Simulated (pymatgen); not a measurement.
# TiAl seen with X-rays and with neutrons

TiAl (space group P6̄m2, No. 187), with a = 2.867 Å and c = 4.678 Å (computed by DFT). Both patterns were computed from this one structure by kinematic theory, for Cu Kα radiation (1.5418 Å) and neutrons of 1.5402 Å (nuclear scattering alone). The axis Q = 4π sin θ/λ doesn’t depend on the wavelength, so lines of the same planes stand at the same place.

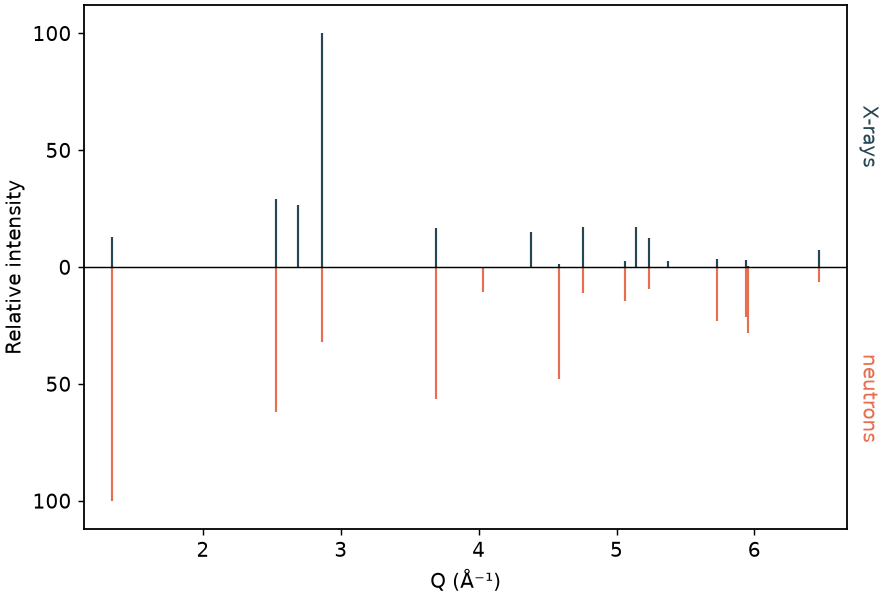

In the range that both cover, (101) (d = 2.193 Å) is the strongest line with X-rays and (001) (d = 4.678 Å) with neutrons. (001) goes from 13 % with X-rays to 100 % with neutrons. (101) goes from 100 % with X-rays to 32 % with neutrons. X-rays scatter from electrons, so Ti with 22 of them outweighs Al with 13, and the atoms' scattering falls off towards high Q. Neutrons scatter from nuclei, without such a fall-off, and with scattering lengths that have nothing to do with the number of electrons: −3.4 fm for Ti and 3.4 fm for Al. The negative sign of Ti means a phase opposite to that of the other nuclei. The X-ray pattern was computed with the atoms at rest, the neutron pattern with B factors of 0.9 to 1.2 Å². Both patterns are scaled to their strongest line in the range shown; lines under about 0.5 % are missing. Whether TiAl takes this structure at room conditions isn't tested here.

Wall times of the underlying runs (pymatgen, TiAl), all on 1 thread of Arm Neoverse N1, shared host:

| run | wall time |
| --- | --- |
| X-ray powder pattern | 2.1 s |
| neutron powder pattern | 2.1 s |
